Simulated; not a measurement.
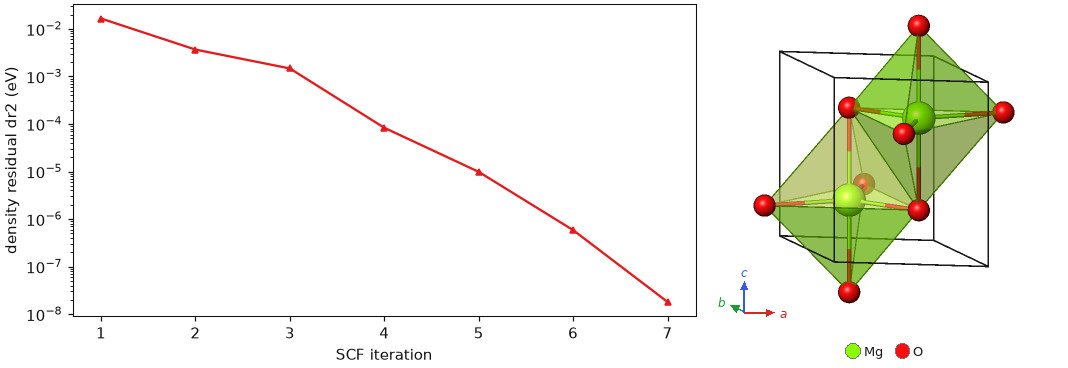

Beside the plot: the structure in its conventional cell.

The plot shows the SCF iterations of a calculation: density residual dr2. The starting density is a sum of atomic densities corrected by a trained network.

MgO (4 atoms in the cell), run with an electronic-structure code.

```
crystal:
  lattice:
    - [3.5386735306, 0.0, 0.0]
    - [-1.7693367653, 3.0645811732, 0.0]
    - [0.0, 0.0, 4.2407118383]
  atoms:
    - { symbol: Mg, position: [0.6666666667, 0.3333333333, 0.75] }
    - { symbol: Mg, position: [0.3333333333, 0.6666666667, 0.25] }
    - { symbol: O, position: [0.6666666667, 0.3333333333, 0.25] }
    - { symbol: O, position: [0.3333333333, 0.6666666667, 0.75] }
basis:
  ecutwfc: 420
kpoints:
  mp_grid: { grid: [6, 6, 6] }
hamiltonian:
  xc: pbe
scf:
  occupations: { method: fermi_dirac, width: 1.0 }
  max_iter: 80
output:
  forces: true
  eigenvalues: true
  stress: true
```

Launched with:
```bash
dft run input.yaml --threads 1 --pin off --max-ram 2560MiB --backend cpu --events-out ev --progress --plain --runs-dir out
```

Was self-consistency reached?

Answer. Converged, in 7 iterations. The residual falls at every step. From the first spectrum the program read the system as a metal and chose the Kerker preconditioner.

Is anything amiss with this input?

Answer. The input holds a fault (a smearing of electronvolts). The SCF closed all the same, which doesn't make the results meaningful for the real system.

The run behind this (4 atoms in its input) needed 3.4 s of wall time on one thread of Intel Xeon at 2.5 GHz (Skylake/Cascade Lake), with a peak memory of 0.31 GiB. The host was shared with other jobs. The program was a development build.
